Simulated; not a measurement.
**HfB₂: density, localisation and related maps**

Input

```
crystal:
  lattice:
    - [3.14, 0.0, 0.0]
    - [-1.57, 2.7193197679, 0.0]
    - [0.0, 0.0, 3.48]
  atoms:
    - { symbol: Hf, position: [0.0, 0.0, 0.0] }
    - { symbol: B, position: [0.6666666667, 0.3333333333, 0.5] }
    - { symbol: B, position: [0.3333333333, 0.6666666667, 0.5] }
hamiltonian:
  xc: pbe
  pseudopotentials: { kind: paw }
kpoints:
  mp_grid: { grid: [10, 10, 8] }
scf:
  occupations: { method: gaussian, width: 0.018 }
output:
  forces: true
  stress: true
  eigenvalues: true
  write_density: true
  write_potential: true
  elf: true
  volumetric_format: npy
```

Command:

```sh
dft run input.yaml --threads 2 --pin off --max-ram 5632MiB --backend cpu --events-out ev --progress --plain --runs-dir out
```

Below, planes, directions and counts refer to the conventional cell (a = 3.14 Å, b = 3.14 Å, c = 3.48 Å, α = 90.00°, β = 90.00°, γ = 120.00°).

Space group P6/mmm.

All numbers below come from Kohn-Sham DFT of a periodic cell, PBE, built-in PAW.

Core electrons are frozen (PAW), and the valence fields are smoothed inside the atomic spheres.

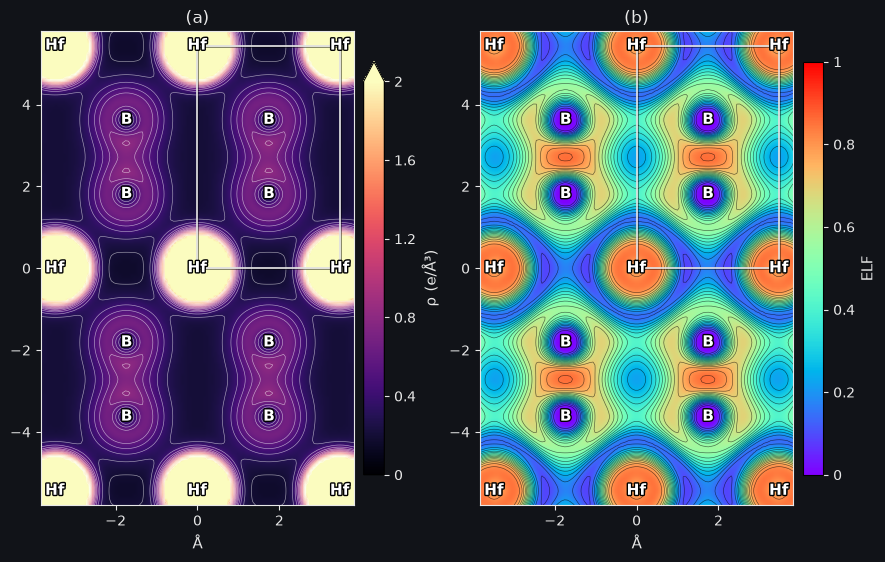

Figure 1. (a) valence charge density (pseudo); (b) ELF on the (110) plane of the conventional cell.

**What does the map show?**

Atoms in the plane: Hf and B. B–B (1.81 Å): ρ at the midpoint is about 0.74 e/Å³; the ELF peaks at about 0.85 between the atoms. Hf–B (2.51 Å): ρ at the midpoint is about 0.33 e/Å³; the ELF peaks at about 0.60 in the valence shell of B, 0.8 Å from its nucleus, and is about 0.15 at the midpoint. Between the atoms the lowest density in this plane is 0.17 e/Å³. The features right at Hf lie inside the PAW spheres, where the map follows smoothed inner orbitals and isn't to be read closely.

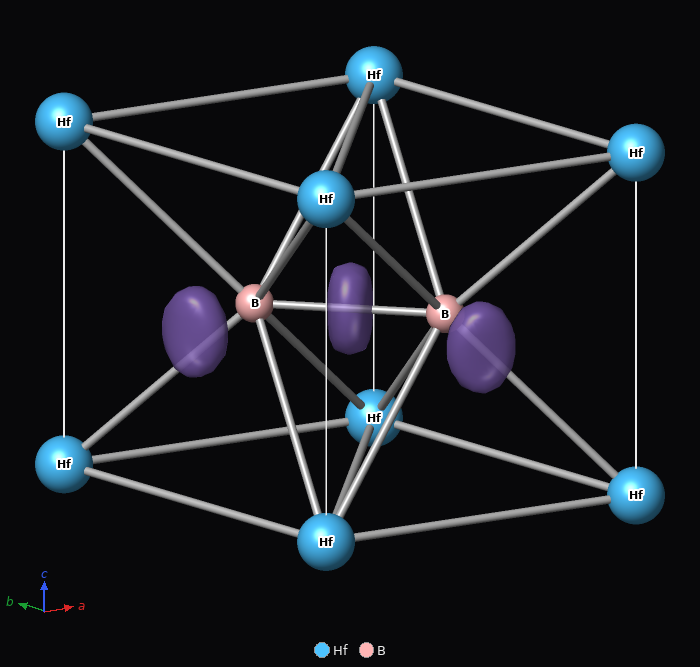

Figure 2. Isosurface of the ELF at 0.8 (purple), seen at an oblique angle. Core shells and regions of very low density are left out. Sticks mark near contacts.

**Identify the bonds, lone pairs and shells in this picture.**

At this value the surface marks out three regions between bonded B–B atoms (shared pairs), counted in one cell of 3 atoms. Regions shared between cells count once.

Run time: the PBE single point behind this (3 atoms in its input) took 0.9 s of wall time on 2 threads of Intel Xeon Platinum 8488C (Sapphire Rapids), with a peak memory of 0.4 GiB. The host was shared with other jobs. The program was a development build.
